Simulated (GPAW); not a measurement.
# Bands by layer and vacuum level of monolayer T-CdI2, part 3 of 4

Wanted: the bands by layer, the work function or ionisation potential, and valence spectra of monolayer T-CdI2. Spin–orbit coupling is left out of the bands unless a step names it.

GPAW 26.7.0; DFT, PBEsol, PAW datasets of GPAW, plane waves, scalar-relativistic.

So far, gap on the k-mesh (eV): step 2 (the crystal that the slab is cut from) 2.33.

### Step 4. Bands by layer

The main run: bands along the zone's path, the DOS and the planar potential.

The input, run.py:

```python
import json
import numpy as np
from ase import Atoms
from ase.parallel import paropen
from gpaw import GPAW, PW, FermiDirac, Mixer, MixerDif, setup_paths

setup_paths.insert(0, '.')
atoms = Atoms(['I', 'Cd', 'I'],
              cell=[[4.244, 0.0, 0.0], [-2.122, 3.675412, 0.0], [0.0, 0.0, 18.418526]],
              scaled_positions=[[0.333333, 0.666667, 0.591735], [-0.0, -0.0, 0.5], [0.666667, 0.333333, 0.408265]],
              pbc=(True, True, True))
params = dict(mode=PW(420),
              xc='PBEsol',
              kpts={'size': (6, 6, 1), 'gamma': True},
              occupations=FermiDirac(0.02),
              nbands=-8,
              maxiter=200,
              txt='gs.txt',
              mixer=Mixer(0.05, 8, 80))
atoms.calc = calc = GPAW(**params)
atoms.get_potential_energy()
ef = calc.get_fermi_level()
nk, ns = len(calc.get_ibz_k_points()), calc.get_number_of_spins()
out = dict(free=atoms.get_potential_energy(force_consistent=True), ef=ef, nel=calc.get_number_of_electrons(), cell=atoms.cell[:], frac=atoms.get_scaled_positions(wrap=False),
           eig=[[calc.get_eigenvalues(k, s) for k in range(nk)] for s in range(ns)], forces=atoms.get_forces(apply_constraint=False))
out['v'] = calc.get_electrostatic_potential().mean(axis=(0, 1))
out['site_potential'] = calc.get_atomic_electrostatic_potentials()
dos = calc.dos(shift_fermi_level=False)
e = ef + np.arange(-30, 12, 0.05)
out['e'], out['dos'] = e - ef, dos.raw_dos(e, width=0.12)
kpts = [[0.333333, 0.333333, 0.0], [0.316667, 0.316667, 0.0], [0.3, 0.3, 0.0], [0.283333, 0.283333, 0.0], ..., [0.35, 0.3, 0.0]]  # list cut here
bands = calc.fixed_density(kpts=kpts, symmetry='off', txt='bands.txt', convergence={'bands': -2})
out['band_e'] = [[bands.get_eigenvalues(k, s) for k in range(len(kpts))] for s in range(ns)]
bands.write('bands.gpw', mode='all')
with paropen('out.json', 'w') as f:
    json.dump(out, f, default=lambda a: a.tolist())
```

On the command line:

```console
$ gpaw-setup -f PBEsol I > setup.log
$ gpaw-setup -f PBEsol Cd > setup.log
$ OMP_NUM_THREADS=1 mpirun -n 4 gpaw python run.py > run.log
```

Numbers of over 12 decimals in the logs are rounded to 6 here.

Log:

```text
__  _  _
 | _ |_)|_||  |
 |__||  | ||/\| - 26.7.0

units:  Angstrom and eV
cores:  4
OpenMP: True

Versions:

Paths:

Git-hashes:

OMP_NUM_THREADS: 1

Environment variables:
  GPAW_CPUPY:          False
  GPAW_DEBUG:          False
  GPAW_MPI_BACKEND:    cgpaw
  GPAW_MPI_OPTIONS:    None
  GPAW_NO_C_EXTENSION: False
  GPAW_NO_GPU_MPI:     False
  GPAW_TRACE:          False
  GPAW_USE_GPUS:       False

Input parameters:
  mode=PW(ecut=420.0),
  kpts=MonkhorstPack(size=(6, 6, 1), gamma=True),
  maxiter=200,
  mixer=Pulay(name='pulay', nmaxold=8, beta=0.05, weight=80, sigma=0.015, g_ss=None),
  nbands=-8,
  occupations=Occupations(name='fermi-dirac', width=0.02, fixmagmom=False),
  xc=XC(name='PBEsol')

Diagonalizing LCAO Hamiltonian
Converting LCAO to pw mode

         I

       Cd

             I

Atoms  # Å, Bohr magnetons
|   | symbol |         x |        y |         z |    initial magnetic moments |
|---|--------|-----------|----------|-----------|-----------------------------|
| 0 |      I | -0.000002 | 2.450276 | 10.898886 | ( 0.0000,  0.0000,  0.0000) |
| 1 |     Cd |  0.000000 | 0.000000 |  9.209263 | ( 0.0000,  0.0000,  0.0000) |
| 2 |      I |  2.122002 | 1.225136 |  7.519640 | ( 0.0000,  0.0000,  0.0000) |

Unit cell  # Å
| periodic |         x |        y |         z |   lengths |     angles |
|----------|-----------|----------|-----------|-----------|------------|
|      yes |  4.244000 | 0.000000 |  0.000000 |  4.244000 |  90.000000 |
|      yes | -2.122000 | 3.675412 |  0.000000 |  4.244000 |  90.000000 |
|      yes |  0.000000 | 0.000000 | 18.418526 | 18.418526 | 119.999999 |

Number of symmetries: 2
Symmetry operations  # r_c * U_cc + t_c -> r_c
|   | kind |            matrix            |
|---|------|------------------------------|
| 0 |  E   |  1, 0, 0,  0, 1, 0,  0, 0, 1 |
| 1 |  i   | -1, 0, 0,  0,-1, 0,  0, 0,-1 |

BZ-sampling:
  Number of BZ points: 36
  Number of IBZ points: 20

  Monkhorst-Pack size: [6, 6, 1]
  Monkhorst-Pack shift: [0.083333, 0.083333, 0.0]

K-points  # in reciprocal-cell coordinates
|     |                                coordinates |     weight |
|-----|--------------------------------------------|------------|
|   0 | (  0.00000000,   0.00000000,   0.00000000) | 0.02777778 |
|   1 | (  0.00000000,   0.16666667,   0.00000000) | 0.05555556 |
|   2 | (  0.00000000,   0.33333333,   0.00000000) | 0.05555556 |
|   3 | (  0.00000000,   0.50000000,   0.00000000) | 0.02777778 |
|   4 | (  0.16666667,  -0.33333333,   0.00000000) | 0.05555556 |
|   5 | (  0.16666667,  -0.16666667,   0.00000000) | 0.05555556 |
|   6 | (  0.16666667,   0.00000000,   0.00000000) | 0.05555556 |
|   7 | (  0.16666667,   0.16666667,   0.00000000) | 0.05555556 |
|   8 | (  0.16666667,   0.33333333,   0.00000000) | 0.05555556 |
|   9 | (  0.16666667,   0.50000000,   0.00000000) | 0.05555556 |
| ... |                                            |            |
|  19 | (  0.50000000,   0.50000000,   0.00000000) | 0.02777778 |

Plane wave coefficients: 5649
Cutoff: 420.0 eV

Spin-components: 1 (collinear spins)
Bands:           21
Projectors:      16
Spin-degeneracy: 2
Datatype:        complex128

  Storage: CPU
  Wave functions: 37_383_360 bytes (9_345_840 per core)
  Projectors: 40_943_680 bytes (10_235_920 per core)

Parallelization:
  kpt:    4
  domain: 1
  band:   1

Density:
  Valence electrons: 26.0
  Components: 1
  Grid points: [21 21 90]
  Charge: 0.0  # |e|

Potential:
  Grid points: [21 21 90]

species:
  I:
    name:    Iodine
    Z:       53.0
    valence: 7
    core:    46
    charge:  0.0  # [|e|]
    compensation charges:
      type: gauss
      rc: 0.37  # [Å]
      lmax: 2
    cutoffs:
      filter: 2.06  # [Å]
      core: 2.90  # [Å]
    projectors
    | kind |    occ | energy [eV] | rcut [Å] |
    |------|--------|-------------|----------|
    |   5s |  2.000 |     -17.423 |    1.164 |
    |   5p |  5.000 |      -7.100 |    1.164 |
    |    s |        |       9.788 |    1.164 |
    |    p |        |      20.112 |    1.164 |
    |    d |        |       0.000 |    1.164 |

    Using partial waves for I as LCAO basis

  Cd:
    name:    Cadmium
    Z:       48.0
    valence: 12
    core:    36
    charge:  0.0  # [|e|]
    compensation charges:
      type: gauss
      rc: 0.38  # [Å]
      lmax: 2
    cutoffs:
      filter: 2.12  # [Å]
      core: 2.62  # [Å]
    projectors
    | kind |    occ | energy [eV] | rcut [Å] |
    |------|--------|-------------|----------|
    |   5s |  2.000 |      -5.696 |    1.191 |
    |   5p |  0.000 |      -1.145 |    1.228 |
    |   4d | 10.000 |     -11.735 |    1.164 |
    |    s |        |      21.516 |    1.191 |
    |    p |        |      26.066 |    1.228 |
    |    d |        |      15.476 |    1.164 |

    Using partial waves for Cd as LCAO basis

Reference energy: -539022.310916  # eV

eigensolver:
  PPCG
  Converge bands: occupied
  niter=2

density mixing:
  Pulay-Mixer
  Linear mixing parameters: 0.05
  Old densities: 8
  Fourier metric: weight=80, sigma=0.015

occupation numbers:
  Fermi-Dirac:
    width: 0.0200  # eV

poisson solver:
  ecut: 3360.0  # eV

xc functional:
  name: PBEsol with 2 nearest neighbor stencil

Initialization done in: 1.709 s

convergence criteria:
- Maximum [total energy] change in last 3 cyles: 0.0005 eV / valence electron
- Maximum integral of absolute [dens]ity change: 0.0001 electrons / valence electron
- Maximum integral of absolute [eigenst]ate change: 4e-08 eV^2 / valence electron
maximum number of iterations: 200

SCF iterations
|iter     |     time |      energy | eigst |  dens |
|---------|----------|-------------|-------|-------|
|iter:   1|       0s |   -6.748325 | -0.87 |       |
|iter:   2|       0s |   -6.674366 | -2.60 | -1.35 |
|iter:   3|       1s |   -6.459399 | -1.83 | -1.39 |
|iter:   4|       2s |   -6.443330 | -3.54 | -1.57 |
|iter:   5|       2s |   -6.433606 | -3.38 | -1.70 |
|iter:   6|       3s |   -6.431042c| -4.14 | -2.09 |
|iter:   7|       4s |   -6.430973c| -5.15 | -2.71 |
|iter:   8|       4s |   -6.430902c| -5.18 | -2.83 |
|iter:   9|       5s |   -6.430901c| -6.19 | -3.36 |
|iter:  10|       6s |   -6.430899c| -6.68 | -3.54 |
|iter:  11|       6s |   -6.430899c| -7.61c| -4.20c|

Converged in 11 steps
SCF loop duration: 7.276 s (0.661 s/step)
Energy contributions relative to reference atoms: (reference = -539022.310916)

Energy contributions:
  Kinetic:          20.331476
  Coulomb:         -18.333716
  Zero:              0.111863
  External:          0.000000
  Xc:               -8.540522
  Entropy:          -0.000000
  Spinorbit:         0.000000
  ----------------------------
  Free energy:      -6.430899
  Extrapolated:     -6.430899

dipole moment: (-6.963506, -12.061148, 0.000119)  # |e|*Ang

Fermi level: -1.115
Eigenvalues  # (at kpt = [0.000, 0.000, 0.000])
| band index |      eig [eV] | occ [0-2] |
|------------|---------------|-----------|
|          0 |       -14.975 |     2.000 |
|        ... |               |           |
|          5 |       -10.190 |     2.000 |
|          6 |       -10.190 |     2.000 |
|          7 |        -6.278 |     2.000 |
|          8 |        -3.787 |     2.000 |
|          9 |        -3.284 |     2.000 |
|         10 |        -3.284 |     2.000 |
|         11 |        -2.965 |     2.000 |
|         12 |        -2.965 |     2.000 |
|         13 |        -0.051 |     0.000 |
|         14 |         1.436 |     0.000 |
|         15 |         3.013 |     0.000 |
|         16 |         3.109 |     0.000 |
|         17 |         3.273 |     0.000 |
|         18 |         3.273 |     0.000 |
|         19 |         4.105 |     0.000 |
|         20 |         5.260 |     0.000 |

Gap: 2.494 eV
Transition (v -> c):
  (s=0, k=0, n=12, [0.00, 0.00, 0.00]) -> (s=0, k=16, n=13, [0.50, 0.00, 0.00])
Direct/indirect transitions are different
Direct gap: 2.681 eV
Transition at: (s=0, k=16, n=12, [0.50, 0.00, 0.00])

Forces  # eV/Ang
|        x |        y |        z |
|----------|----------|----------|
|  0.00001 | -0.00000 |  0.01402 |  # I    0
|  0.00000 |  0.00000 |  0.00000 |  # Cd   1
| -0.00001 |  0.00000 | -0.01402 |  # I    2

Force computation time: 0.077  # s
```

Run time: 29 s. Hardware: 4 MPI ranks of Intel Xeon Platinum 8488C (Sapphire Rapids), shared host.

Numbers from this step:

```yaml
fermi_energy: -1.115 eV
```

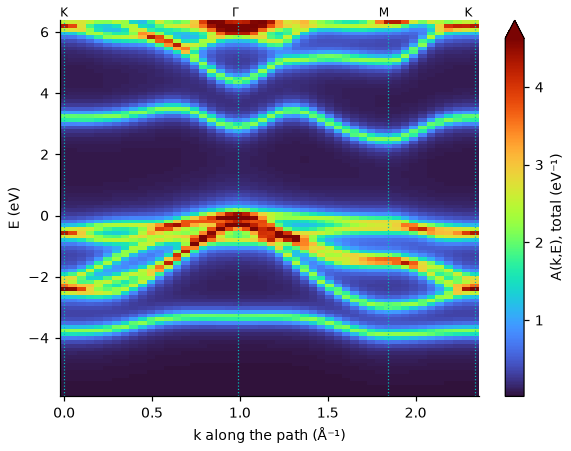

A(k,E), total over k along the path and E. Zero: valence-band maximum.

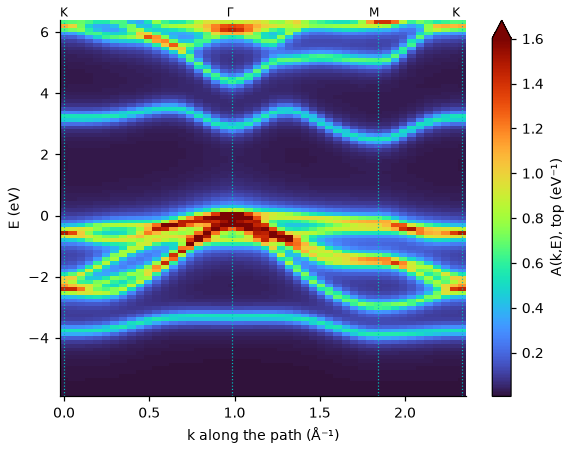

A(k,E), top over k along the path and E. Zero: valence-band maximum.

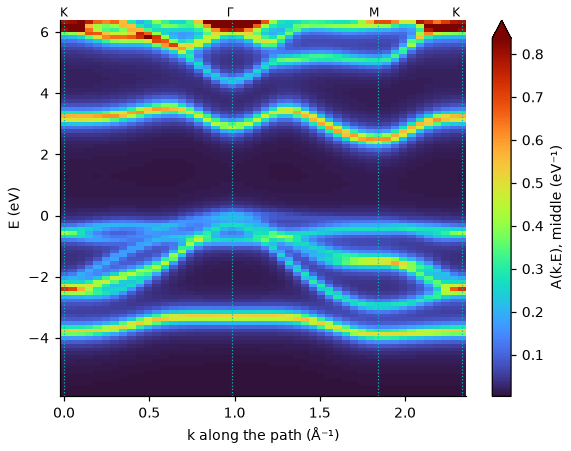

A(k,E), middle over k along the path and E. Zero: valence-band maximum.

Peaks of A(k,E) at the labelled points: for each region the eleven nearest the zero at most, each over 6 % of that point's highest, and the highest may be left out; weight and spread sum the levels within three half widths or 0.3 eV, so near peaks share levels. Peaks of the spectral function, the first 40 of 61 rows:

```
point  weight on  E (eV)  A (1/eV)  weight near the peak  rms spread of levels (eV)
    K      total   -3.77      2.19                     1                          0
    K      total   -2.39     4.683                     3                      0.151
    K      total   -2.09     2.993                     3                      0.151
    K      total   -0.57     4.304                     2                          0
    K      total    3.21     2.144                     1                          0
    K      total    6.19     4.267                     2                          0
    K        top   -3.77     0.531                 0.239                          0
    K        top   -2.39     1.475                 1.005                      0.156
    K        top   -2.09     1.089                 1.005                      0.156
    K        top   -0.57     1.487                 0.692                          0
    K        top    3.21      0.58                  0.27                          0
    K        top    6.19     1.102                 0.516                          0
    K     middle   -3.77     0.536                 0.249                          0
    K     middle   -2.39     0.737                 0.366                      0.086
    K     middle   -0.57     0.413                 0.191                          0
    K     middle    3.21      0.62                  0.29                          0
    K     middle    6.19      1.33                 0.626                          0
    Γ      total   -3.31     2.152                     1                          0
    Γ      total   -0.81     2.627                     1                          0
    Γ      total   -0.31     5.219                     4                      0.159
    Γ      total   -0.01     5.123                     4                      0.159
    Γ      total    2.91     2.185                     1                          0
    Γ      total    4.41     2.212                     1                          0
    Γ      total    6.21     5.923                     4                      0.111
    Γ        top   -3.31      0.56                 0.259                          0
    Γ        top   -0.81     0.856                 0.312                          0
    Γ        top   -0.31     1.993                  1.56                      0.159
    Γ        top   -0.01     2.016                  1.56                      0.159
    Γ        top    2.91     0.558                 0.253                          0
    Γ        top    4.41     0.672                 0.306                          0
    Γ        top    6.09     1.452                 0.946                      0.105
    Γ     middle   -3.31      0.56                 0.263                          0
    Γ     middle   -0.81     0.246                 0.104                          0
    Γ     middle   -0.31     0.264                 0.183                      0.159
    Γ     middle   -0.01     0.229                 0.183                      0.159
    Γ     middle    2.91     0.452                  0.21                          0
    Γ     middle    4.41     0.249                  0.11                          0
    Γ     middle    6.23     1.503                 0.746                      0.058
    M      total   -3.89     2.202                     1                          0
    M      total   -2.95     2.228                     1                          0
```

From the valence-band maximum. Table of planar mean, electrostatic potential by z:

```
z (Å)  planar mean, electrostatic potential (eV)
    0                                       6.34
    1                                       6.34
    2                                       6.34
    3                                       6.34
    4                                       6.34
    5                                       6.31
    6                                       5.77
    7                                      -3.14
    8                                      -5.26
    9                                      -6.64
   10                                      -1.01
   11                                      -11.7
   12                                       4.37
   13                                       6.24
   14                                       6.34
   15                                       6.34
   16                                       6.34
   17                                       6.34
   18                                       6.34
```

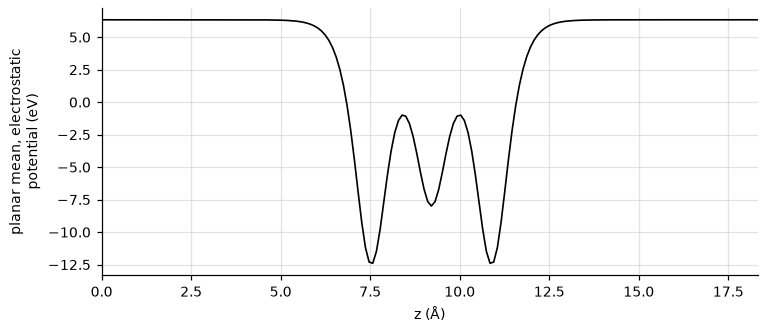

Planar mean, electrostatic potential, plotted against z.

The DOS has structure finer than the step of the table below, so its rows give means over 1 eV, whole bins alone (the curve runs from -13.2 to 6.75 eV). Peaks (eV: height): -11.3: 11.8, -7.2: 30.9, -1.4: 5.30, -0.7: 9.08, 3.0: 3.71, 5.8: 7.34, 6.2: 8.56.

The DOS by E, zero at the valence-band maximum; means over each step:

```
E (eV)  DOS (states/eV/cell)
   -12                  1.44
   -11                  2.56
   -10                     0
    -9                     0
    -8                 0.452
    -7                  9.55
    -6                     0
    -5                     0
    -4                  1.33
    -3                  1.65
    -2                  2.51
    -1                  3.96
     0                  2.54
     1                     0
     2                0.0870
     3                  1.74
     4                 0.218
     5                 0.845
     6                  4.10
```

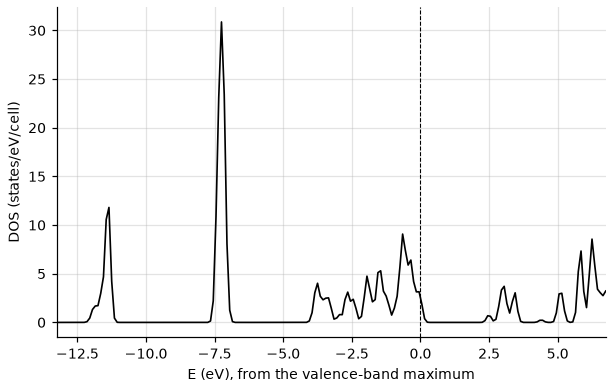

DOS against E.

Electrostatic potential energy averaged over the atom's compensation charge by atom:

```
atom  electrostatic potential energy averaged over the atom's compensation charge (eV)
  I1                                                                              -142
 Cd2                                                                               -97
  I3                                                                              -142
```

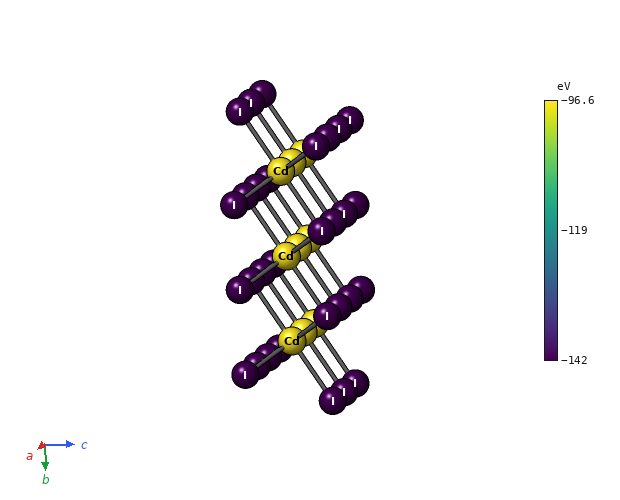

Atoms coloured by electrostatic potential energy averaged over the atom's compensation charge. 2×2×1 cells are drawn. Some periodic images of atoms are drawn too.

States with weight above 0.08 nearest the zero at K of the zone, within the window kept, -3.9 to 6.4 eV (levels that the program groups as degenerate share a row):

```
E (eV)  weight, total  weight, top  weight, middle
 -3.78           1.00         0.24            0.25
 -2.39           2.00         0.62            0.34
 -2.07           1.00         0.39            0.03
 -0.57           2.00         0.69            0.19
  3.20           1.00         0.27            0.29
  6.20           2.00         0.52            0.63
```

States with weight above 0.08 nearest the zero at Γ of the zone, within the window kept, -3.9 to 6.4 eV (levels that the program groups as degenerate share a row):

```
E (eV)  weight, total  weight, top  weight, middle
 -3.31           1.00         0.26            0.26
 -0.82           1.00         0.31            0.10
 -0.32           2.00         0.76            0.10
  0.00           2.00         0.80            0.08
  2.91           1.00         0.25            0.21
  4.40           1.00         0.31            0.11
  5.98           1.00         0.23            0.03
  6.08           1.00         0.35            0.03
  6.24           2.00         0.37            0.69
```

States with weight above 0.08 nearest the zero at M of the zone, within the window kept, -3.9 to 6.4 eV (levels that the program groups as degenerate share a row):

```
E (eV)  weight, total  weight, top  weight, middle
 -3.89           1.00         0.26            0.23
 -2.96           1.00         0.33            0.12
 -1.53           1.00         0.31            0.16
 -1.41           1.00         0.34            0.11
 -0.43           1.00         0.32            0.12
 -0.19           1.00         0.42            0.02
  2.49           1.00         0.25            0.29
  5.06           1.00         0.31            0.14
  6.30           1.00         0.33            0.16
  6.35           1.00         0.34            0.15
```

The largest force component on a free atom is 0.014 eV/Å, so the atoms are at rest for these settings too.

[end of part 3 of 4]

[Logs are printed without paths, hosts, clocks, repeated set-up lines and the standing remarks that a program may print on its own settings, such as how far it seeks lower states.]

[Hosts, paths, dates, database ids (printed as entryN), source tags and the programs' standing remarks are cut or masked in the printed files.]

[Maps of the electrostatic potential energy from the unnamed code leave out the sawtooth potential of an applied field or a dipole correction, so their vacuum need not be flat; work functions include it.]
